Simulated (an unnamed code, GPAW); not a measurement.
# AsN (model structure): what the settings do to the optical spectrum

How far do the settings move the optical read-outs of AsN (model structure)? The cell was made here by substitution or stacking, whether or not such a phase is known. The cell is first relaxed with the unnamed code.

Main program and level: GPAW 26.7.0; DFT, RPBE, plane-wave PAW (GPAW data sets), scalar-relativistic, RPA, optical limit.

## Step 1: Starting point

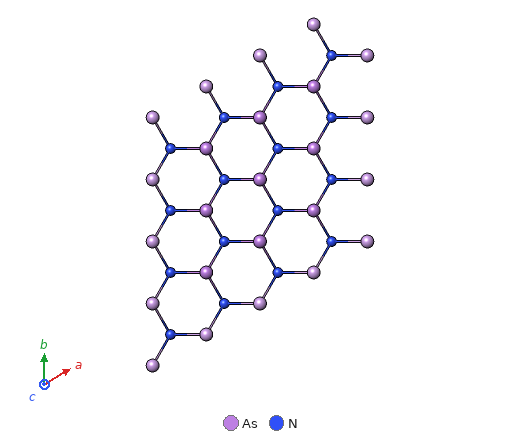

The cell as given, from above (arsenic purple, nitrogen blue). 3×3×1 cells are drawn. Some periodic images of atoms are drawn too.

The cell holds 2 atoms: 1 As and 1 N. Its edges and angles: a = 3.157 Å, b = 3.157 Å, c = 25.879 Å, α = 90.0°, β = 90.0°, γ = 60.0°. All P replaced by N in a single layer of AsP. Vacuum lies along c. The height across the vacuum is the one that the program set for its solve, not the one typed.

## Step 2: Relaxation

The structure was built or cut out here, so it is relaxed before any spectrum is computed.

This step: DFT, RPBE, plane-wave PAW, default files, scalar-relativistic, relaxation (unnamed code).

Input file input.yaml:

```yaml
crystal:
  lattice:
    - [3.1569344921, -2.9e-09, 0.0]
    - [1.5784672485, 2.7339854668, 0.0]
    - [0.0, 0.0, 17.21363121]
  atoms:
    - { symbol: As, position: [0.6666666667, 0.6666666667, 0.53019821] }
    - { symbol: "N", position: [0.0, 0.0, 0.46980179] }
  periodic: [true, true, false]
kpoints:
  mp_grid: { grid: [8, 8, 1] }
scf:
  occupations: { method: fermi_dirac, width: 0.05 }
hamiltonian:
  xc: rpbe
output:
  forces: true
  stress: true
  write_density: true
  write_potential: true
  elf: true
  volumetric_format: npy
relax:
  f_tol: 0.02
  max_steps: 50
  cell: {}
```

Run with:

```sh
$ dft run input.yaml --threads 1 --pin off --max-ram 4096MiB --backend cpu --events-out ev --progress --plain --runs-dir out
```

Numbers of over 12 decimals in the logs are rounded to 6 here.

What it wrote:

```text
[...]
F+E_penalty+E_count = -5246.32949786 eV   max|allowed force component| = 1.448e-3 eV/Å   (the final SCF, on the basis selected at the relaxed cell)
  cell:  # Å, volume = 200.2070 Å³
    - [2.988809, -2.711956031683429e-9, 0]
    - [1.494405, 2.588385, 0]
    - [0, 0, 25.879283]
  atoms:
    - { symbol: As, position: [0.666667, 0.666667, 0.351054] }
    - { symbol: N, position: [1.7243445236561624e-17, 2.8170458543833037e-19, 0.314097] }
[key lines of the parts left out:]
SCF converged after 6 iterations
Free energy (F): -5246.329498 eV
Fermi energy:    -5.486844 eV
P = ½ c Tr σ = -0.0055 N/m
```

Wall time 27 s (1 thread of Arm Neoverse V1, shared host); peak memory 0.39 GiB.

With the open boundary the program solves in a cell lengthened to 25.9 Å along the normal; volumes below are of that cell.

The steps of the relaxation:

```tsv
step	energy less that of the first step (eV)	largest force component (eV/Å)	volume (Å³)
1	0.0000	1.5592	223.36
2	-0.1979	0.5666	212.67
3	-0.2499	0.1532	194.86
4	-0.2607	0.0104	201.32
5	-0.2612	0.0007	200.51
6*	-0.2582	0.0004	200.51
7	-0.2583	0.0014	200.21
8*	-0.2583	0.0014	200.21
```

Relaxation steps marked * repeat the geometry before them on a plane-wave basis chosen anew for their cell, so energy and pressure can jump there.

The run keeps the 6 symmetry operations that it works with, so distortions that break them were not tested.

```tsv
cell as run	before	after	change
a (Å)	3.157	2.989	-5.3 %
b (Å)	3.157	2.989	-5.3 %
```

The atoms that moved most (Å, along periodic axes as changes of fractional coordinates times the final cell, across vacuum about the mean position):

```tsv
atom	dx	dy	dz	length
As1	0.000	0.000	-0.042	0.042
N2	0.000	0.000	0.042	0.042
```

Final coordinates:

```xyz
2
Lattice="2.9888 0.0000 0.0000 1.4944 2.5884 0.0000 0.0000 0.0000 25.8793" Properties=species:S:1:pos:R:3
As    2.9888    1.7256    9.0850
N     0.0000    0.0000    8.1286
```

The relaxation ends with a largest force component of 0.0014 eV/Å.

## Step 3: Ground state

First the ground state: is it a metal or has it a gap?

This step: DFT, RPBE, plane-wave PAW (GPAW data sets), scalar-relativistic, ground state (GPAW 26.7.0).

The cell differs from the one that the last finished run ended in (c 25.879 → 17.214 Å).

Input file gs.py:

```python
from ase import Atoms
from ase.dft.bandgap import bandgap
from gpaw import GPAW, PW, FermiDirac

atoms = Atoms(['As', 'N'],
              cell=[[2.988809006909, -0.000000002707, 0.000000000000],
                    [1.494404505798, 2.588384525689, 0.000000000000],
                    [0.000000000000, 0.000000000000, 17.213631210000]],
              scaled_positions=[[0.666666666667, 0.666666666667, 0.527780197000],
                                [0.000000000000, 0.000000000000, 0.472219803000]],
              pbc=[True, True, False])
atoms.calc = GPAW(mode=PW(500), xc='RPBE', kpts={'size': (9, 9, 1), 'gamma': True},
                  occupations=FermiDirac(0.05), maxiter=150, txt='gs.txt')
print('energy (eV)', atoms.get_potential_energy())
print('Fermi level (eV)', atoms.calc.get_fermi_level())
print('valence electrons', atoms.calc.get_number_of_electrons())
print('gap (eV)', bandgap(atoms.calc, output=None)[0])
print('direct gap (eV)', bandgap(atoms.calc, direct=True, output=None)[0])
atoms.calc.write('gs.gpw')
```

Run with:

```sh
$ OMP_NUM_THREADS=1 python gs.py
```

What it wrote:

```text
__  _  _
 | _ |_)|_||  |
 |__||  | ||/\| - 26.7.0

Versions:
  Python: 3.12.14
  ASE:    3.29.0
  Numpy:  2.5.5
  Scipy:  1.18.1
  Libxc:  7.0.0

Input parameters:
  mode=PW(ecut=500.0),
  kpts=MonkhorstPack(size=(9, 9, 1), gamma=True),
  maxiter=150,
  occupations=Occupations(name='fermi-dirac', width=0.05, fixmagmom=False),
  xc=XC(name='RPBE')

Diagonalizing LCAO Hamiltonian
Converting LCAO to pw mode

[...]
|          6 |         2.493 |     0.000 |
|          7 |         2.493 |     0.000 |

Gap: 2.016 eV
Transition (v -> c):
  (s=0, k=3, n=4, [0.22, 0.22, 0.00]) -> (s=0, k=11, n=5, [0.44, 0.44, 0.00])
Direct/indirect transitions are different
Direct gap: 2.576 eV
Transition at: (s=0, k=6, n=4, [0.33, 0.33, 0.00])
vacuum-level: 2.674  # V

--- standard output ---
energy (eV) -10.580728
Fermi level (eV) -2.767325
valence electrons 10.0
gap (eV) 2.015523
direct gap (eV) 2.575674
[key lines of the parts left out:]
Converged in 10 steps
Free energy:     -10.580728
dipole moment: (-8.825219, -5.095243, 0.092552)  # |e|*Ang
```

Read-outs, printed or worked out from the files:

| Item | Value |
| --- | --- |
| energy | -10.58 eV |
| Fermi energy | -2.767 eV |
| gap on the k-mesh | 2.016 eV |
| direct gap on the mesh | 2.576 eV |
| electrons | 10 |

There is a gap, 2.02 eV on this mesh (points off the mesh can give less), so no carriers' term is needed.

## Step 4: Bands for the response

The response needs many more empty bands than the density does.

This step: DFT, RPBE, plane-wave PAW (GPAW data sets), scalar-relativistic, bands at fixed density (GPAW 26.7.0).

Input file nscf.py:

```python
from ase.dft.bandgap import bandgap
from gpaw import GPAW, FermiDirac

calc = GPAW('gs.gpw').fixed_density(kpts={'size': (24, 24, 1), 'gamma': True}, nbands=36, convergence={'bands': 30},
                                    occupations=FermiDirac(0.001), txt='nscf.txt')
print('gap (eV)', bandgap(calc, output=None)[0])
print('direct gap (eV)', bandgap(calc, direct=True, output=None)[0])
print('top band over the Fermi level (eV)', min(calc.get_eigenvalues(kpt=k)[29] for k in range(len(calc.get_ibz_k_points()))) - calc.get_fermi_level())
calc.write('full.gpw', mode='all')
```

Run with:

```sh
$ OMP_NUM_THREADS=1 python nscf.py
```

What it wrote:

```text
Diagonalizing LCAO Hamiltonian
Converting LCAO to pw mode
convergence criteria:
- Maximum integral of absolute [eigenst]ate change: 4e-08 eV^2 / valence electron
maximum number of iterations: 150

SCF iterations
|iter     |      energy | eigst |  dens |
|iter:   1||             | +3.56 |       |
|iter:   2||             | +2.16 |       |
|iter:   3||             | +0.50 |       |
[...]
|iter:  14||             | -6.69 |       |
|iter:  15||             | -7.10 |       |
|iter:  16||             | -7.55c|       |
SCF steps: 16
  __  _  _
 | _ |_)|_||  |
 |__||  | ||/\| - 26.7.0

Versions:
  Python: 3.12.14
  ASE:    3.29.0
  Numpy:  2.5.5
  Scipy:  1.18.1
  Libxc:  7.0.0

Input parameters:
  mode=PW(ecut=500.0),
  convergence={'bands': 30},
  gpts=array([16, 16, 90]),
  kpts=MonkhorstPack(size=(24, 24, 1), gamma=True),
  maxiter=150,
  nbands=36,
  occupations=Occupations(name='fermi-dirac', width=0.001, fixmagmom=False),
  parallel={},
  xc=XC(name='RPBE')

--- standard output ---
gap (eV) 1.967629
direct gap (eV) 2.575674
top band over the Fermi level (eV) 17.956464
```

Read-outs, printed or worked out from the files:

- gap on the k-mesh: 1.968 eV

## Step 5: Dielectric function, RPA

Transitions between filled and empty bands, summed over the zone, give the optical response, so mesh, band count and broadening shape it.

The induced potential is part of this response.

This step: DFT, RPBE, plane-wave PAW (GPAW data sets), scalar-relativistic, RPA, optical limit (GPAW 26.7.0).

Input file df.py:

```python
from gpaw.response.df import DielectricFunction

df = DielectricFunction('full.gpw', frequencies={'type': 'nonlinear', 'domega0': 0.03, 'omega2': 8},
                        ecut=30,
                        eta=0.1,
                        nbands=30,
                        truncation='2D',
                        txt='df.txt')
for direction in ['x', 'z']:
    df.get_polarizability(xc='RPA', direction=direction, filename=f'df_{direction}.csv')
```

Run with:

```sh
$ OMP_NUM_THREADS=1 python df.py
```

What it wrote:

```text
Using integrator: PointIntegrator
NonLinearFrequencyDescriptor(from 0.000 to 44.519 eV, 450 points)
Nonperiodic BCs:  [False False  True]
Using integrator: PointIntegrator
NonLinearFrequencyDescriptor(from 0.000 to 44.519 eV, 450 points)
Nonperiodic BCs:  [False False  True]

Calculating chi0 body with:
    Ground state adapter containing:
    Number of spins: 1
    Number of kpoints: 576
    Number of irreducible kpoints: 61
    Number of completely occupied states: 5
    Number of partially occupied states: 5

    Linear response parametrization:
    q_c: [0.0, 0.0, 0.0]
[...]
Calculating chi0 optical extensions with:
    Ground state adapter containing:
    Number of spins: 1
    Number of kpoints: 576
    Number of irreducible kpoints: 61
    Number of completely occupied states: 5
    Number of partially occupied states: 5

    Linear response parametrization:
    Number of frequency points: 450
    Planewave cutoff: 30.0
    Number of bands: 30
    Number of planewaves: 57
    Broadening (eta): 0.1
Integrating chi0 head and wings.

Symmetries of q_c:
    Direct symmetries (Uq -> q): 6
    Indirect symmetries (TUq -> q): 6
In total 12 allowed symmetries.

61 groups of equivalent kpoints. 89.409722% reduction.

Integral kind: spectral function wings
```

This step gave:

| Property | Result |
| --- | --- |
| static polarisability along x | 2.479 Å |
| strongest absorbance peak | 5.699 eV |
| peak absorbance | 19.61 % |

The absorbance of the free sheet, E ∥ x has structure finer than the step of the table below, so its rows give means over 1 eV, whole bins alone (the curve runs from 0 to 17.9 eV). Peaks (eV: height): 4.1: 8.86, 5.7: 19.5, 9.0: 8.96.

Values under the direct gap are tails of Lorentzian lines. The absorbance of the free sheet, E ∥ x by photon energy; means over each step:

```tsv
photon energy (eV)	absorbance of the free sheet, E ∥ x (%)
1	0.0197
2	0.221
3	3.23
4	6.15
5	8.24
6	16.2
7	11.1
8	8.06
9	6.92
10	5.11
11	4.40
12	3.69
13	2.99
14	3.14
15	3.20
16	3.20
17	2.69
```

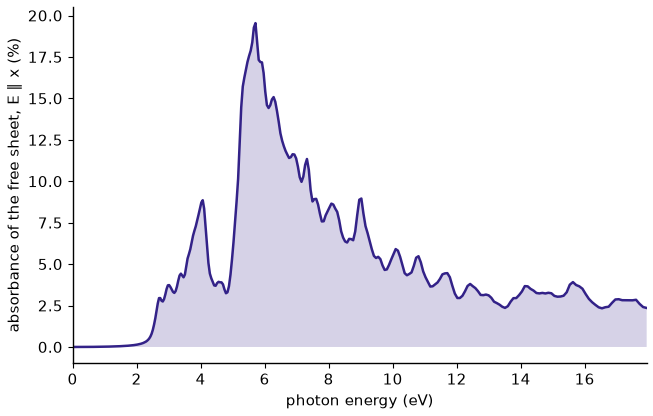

Absorbance of the free sheet, E ∥ x, plotted against photon energy.

## Step 6: Broadening, 0.3 eV

The broadening is typed; it stands in for lifetimes and for the finite mesh, and it sets peak heights.

Edit df.py of step 5 so:

```diff
@@ -4,3 +4,3 @@
                         ecut=30,
-                        eta=0.1,
+                        eta=0.3,
                         nbands=30,
@@ -8,3 +8,3 @@
                         txt='df.txt')
-for direction in ['x', 'z']:
+for direction in ['x']:
     df.get_polarizability(xc='RPA', direction=direction, filename=f'df_{direction}.csv')
```

Run with:

```sh
$ OMP_NUM_THREADS=1 python df.py
```

What it wrote:

```text
Using integrator: PointIntegrator
NonLinearFrequencyDescriptor(from 0.000 to 44.519 eV, 450 points)
Nonperiodic BCs:  [False False  True]
Using integrator: PointIntegrator
NonLinearFrequencyDescriptor(from 0.000 to 44.519 eV, 450 points)
Nonperiodic BCs:  [False False  True]

Calculating chi0 body with:
    Ground state adapter containing:
    Number of spins: 1
    Number of kpoints: 576
    Number of irreducible kpoints: 61
    Number of completely occupied states: 5
    Number of partially occupied states: 5

    Linear response parametrization:
    q_c: [0.0, 0.0, 0.0]
[...]
Calculating chi0 optical extensions with:
    Ground state adapter containing:
    Number of spins: 1
    Number of kpoints: 576
    Number of irreducible kpoints: 61
    Number of completely occupied states: 5
    Number of partially occupied states: 5

    Linear response parametrization:
    Number of frequency points: 450
    Planewave cutoff: 30.0
    Number of bands: 30
    Number of planewaves: 57
    Broadening (eta): 0.3
Integrating chi0 head and wings.

Symmetries of q_c:
    Direct symmetries (Uq -> q): 6
    Indirect symmetries (TUq -> q): 6
In total 12 allowed symmetries.

61 groups of equivalent kpoints. 89.409722% reduction.

Integral kind: spectral function wings
```

Numbers from this step:

- static polarisability along x: 2.470 Å
- strongest absorbance peak: 5.732 eV
- peak absorbance: 15.43 %

The absorbance of the free sheet has structure finer than the step of the table below, so its rows give means over 1 eV, whole bins alone (the curve runs from 0 to 17.9 eV). Peaks (eV: height): base run 4.1: 8.86, 5.7: 19.5, 9.0: 8.96; broadening, 0.3 eV 5.7: 15.4.

The runs together. Table of absorbance of the free sheet by photon energy; means over each step:

```tsv
photon energy (eV)	base run (%)	broadening, 0.3 eV (%)
1	0.0197	0.0579
2	0.221	0.494
3	3.23	3.03
4	6.15	5.70
5	8.24	8.53
6	16.2	14.4
7	11.1	10.9
8	8.06	8.27
9	6.92	6.96
10	5.11	5.40
11	4.40	4.58
12	3.69	3.81
13	2.99	3.21
14	3.14	3.22
15	3.20	3.29
16	3.20	3.15
17	2.69	2.74
```

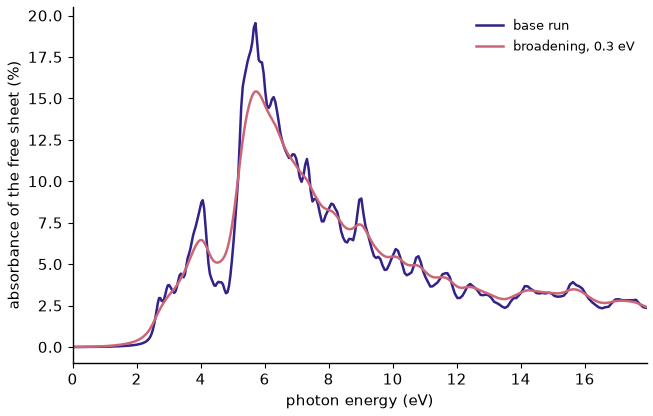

Absorbance of the free sheet against photon energy.

The static polarisability goes from 2.48 to 2.47 Å and the strongest peak goes from 5.70 to 5.73 eV.

## Step 7: Local-field cutoff, 100 eV

Local fields come from the short-wavelength part of the response; the cutoff sets how many plane waves describe it.

Input file df.py:

```python
from gpaw.response.df import DielectricFunction

df = DielectricFunction('full.gpw', frequencies={'type': 'nonlinear', 'domega0': 0.03, 'omega2': 8},
                        ecut=100,
                        eta=0.1,
                        nbands=30,
                        truncation='2D',
                        txt='df.txt')
for direction in ['z']:
    df.get_polarizability(xc='RPA', direction=direction, filename=f'df_{direction}.csv')
```

Run with:

```sh
$ OMP_NUM_THREADS=1 python df.py
```

What it wrote:

```text
Using integrator: PointIntegrator
NonLinearFrequencyDescriptor(from 0.000 to 44.519 eV, 450 points)
Nonperiodic BCs:  [False False  True]
Using integrator: PointIntegrator
NonLinearFrequencyDescriptor(from 0.000 to 44.519 eV, 450 points)
Nonperiodic BCs:  [False False  True]

Calculating chi0 body with:
    Ground state adapter containing:
    Number of spins: 1
    Number of kpoints: 576
    Number of irreducible kpoints: 61
    Number of completely occupied states: 5
    Number of partially occupied states: 5

    Linear response parametrization:
    q_c: [0.0, 0.0, 0.0]
[...]
Calculating chi0 optical extensions with:
    Ground state adapter containing:
    Number of spins: 1
    Number of kpoints: 576
    Number of irreducible kpoints: 61
    Number of completely occupied states: 5
    Number of partially occupied states: 5

    Linear response parametrization:
    Number of frequency points: 450
    Planewave cutoff: 100.0
    Number of bands: 30
    Number of planewaves: 335
    Broadening (eta): 0.1
Integrating chi0 head and wings.

Symmetries of q_c:
    Direct symmetries (Uq -> q): 6
    Indirect symmetries (TUq -> q): 6
In total 12 allowed symmetries.

61 groups of equivalent kpoints. 89.409722% reduction.

Integral kind: spectral function wings
```

The Im polarisability per area has structure finer than the step of the table below, so its rows give means over 1 eV, whole bins alone (the curve runs from 0 to 17.9 eV). Peaks (eV: height): base run 3.8: 0.0389, 7.0: 0.103, 8.6: 0.0930, 10.8: 0.0837, 13.4: 0.200, 14.8: 0.215, 16.7: 0.203; local-field cutoff, 100 eV 3.8: 0.0395, 7.0: 0.103, 8.6: 0.0943, 10.8: 0.0812, 13.5: 0.206, 14.8: 0.219, 16.7: 0.203.

The runs together. Im polarisability per area against photon energy; means over each step:

```tsv
photon energy (eV)	base run (Å)	local-field cutoff, 100 eV (Å)
1	3.5e-4	3.4e-4
2	0.00114	0.00106
3	0.0121	0.0104
4	0.0210	0.0220
5	0.0189	0.0188
6	0.0570	0.0587
7	0.0878	0.0890
8	0.0766	0.0778
9	0.0845	0.0868
10	0.0615	0.0647
11	0.0626	0.0620
12	0.0675	0.0662
13	0.128	0.124
14	0.142	0.152
15	0.186	0.191
16	0.164	0.164
17	0.180	0.184
```

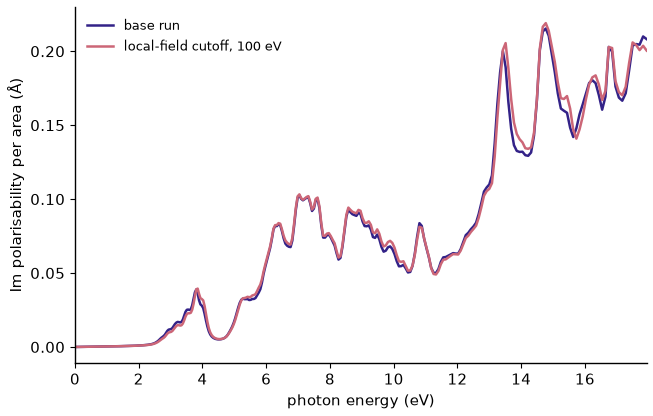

Im polarisability per area, plotted against photon energy.

## Step 8: Scissors of 1.5 eV

The gap is opened by hand; the transitions move up and the static response falls.

Input file df.py:

```python
from gpaw.response.df import DielectricFunction

df = DielectricFunction('full.gpw', frequencies={'type': 'nonlinear', 'domega0': 0.03, 'omega2': 8},
                        ecut=30,
                        eta=0.1,
                        nbands=30,
                        truncation='2D',
                        eshift=1.5,
                        txt='df.txt')
for direction in ['x']:
    df.get_polarizability(xc='RPA', direction=direction, filename=f'df_{direction}.csv')
```

Run with:

```sh
$ OMP_NUM_THREADS=1 python df.py
```

What it wrote:

```text
Using integrator: PointIntegrator
NonLinearFrequencyDescriptor(from 0.000 to 44.519 eV, 450 points)
Nonperiodic BCs:  [False False  True]
Using integrator: PointIntegrator
NonLinearFrequencyDescriptor(from 0.000 to 44.519 eV, 450 points)
Nonperiodic BCs:  [False False  True]

Calculating chi0 body with:
    Ground state adapter containing:
    Number of spins: 1
    Number of kpoints: 576
    Number of irreducible kpoints: 61
    Number of completely occupied states: 5
    Number of partially occupied states: 5

    Linear response parametrization:
    q_c: [0.0, 0.0, 0.0]
[...]
Calculating chi0 optical extensions with:
    Ground state adapter containing:
    Number of spins: 1
    Number of kpoints: 576
    Number of irreducible kpoints: 61
    Number of completely occupied states: 5
    Number of partially occupied states: 5

    Linear response parametrization:
    Number of frequency points: 450
    Planewave cutoff: 30.0
    Number of bands: 30
    Number of planewaves: 57
    Broadening (eta): 0.1
Integrating chi0 head and wings.

Symmetries of q_c:
    Direct symmetries (Uq -> q): 6
    Indirect symmetries (TUq -> q): 6
In total 12 allowed symmetries.

61 groups of equivalent kpoints. 89.409722% reduction.

Integral kind: spectral function wings
```

Numbers from this step:

```
static polarisability along x : 1.938 Å
strongest absorbance peak     : 7.197 eV
peak absorbance               : 23.42 %
```

The absorbance of the free sheet has structure finer than the step of the table below, so its rows give means over 1 eV, whole bins alone (the curve runs from 0 to 17.9 eV). Peaks (eV: height): base run 4.1: 8.86, 5.7: 19.5, 9.0: 8.96; scissors of 1.5 eV 5.6: 11.8, 7.2: 23.4, 10.5: 10.3.

The runs together. The absorbance of the free sheet by photon energy; means over each step:

```tsv
photon energy (eV)	base run (%)	scissors of 1.5 eV (%)
1	0.0197	0.00675
2	0.221	0.0319
3	3.23	0.124
4	6.15	2.31
5	8.24	7.22
6	16.2	6.39
7	11.1	18.5
8	8.06	15.8
9	6.92	11.1
10	5.11	8.73
11	4.40	6.84
12	3.69	5.76
13	2.99	4.49
14	3.14	3.75
15	3.20	3.07
16	3.20	3.73
17	2.69	3.77
```

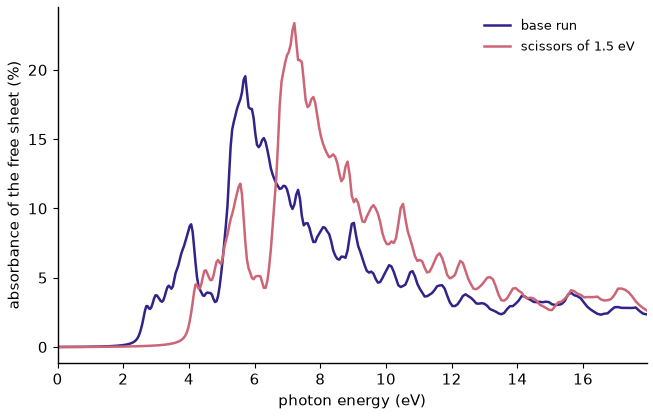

Absorbance of the free sheet against photon energy.

The static polarisability goes from 2.48 to 1.94 Å and the strongest peak goes from 5.70 to 7.20 eV.

(Part 1 of 2 ends here.)

[Machine, clock and banner lines and Python warnings are left out of the logs.]

[Logs are printed without paths, hosts, clocks, repeated set-up lines and the standing remarks that a program may print on its own settings, such as how far it seeks lower states.]

[Hosts, paths, dates, database ids (printed as entryN), source tags and the programs' standing remarks are cut or masked in the printed files.]
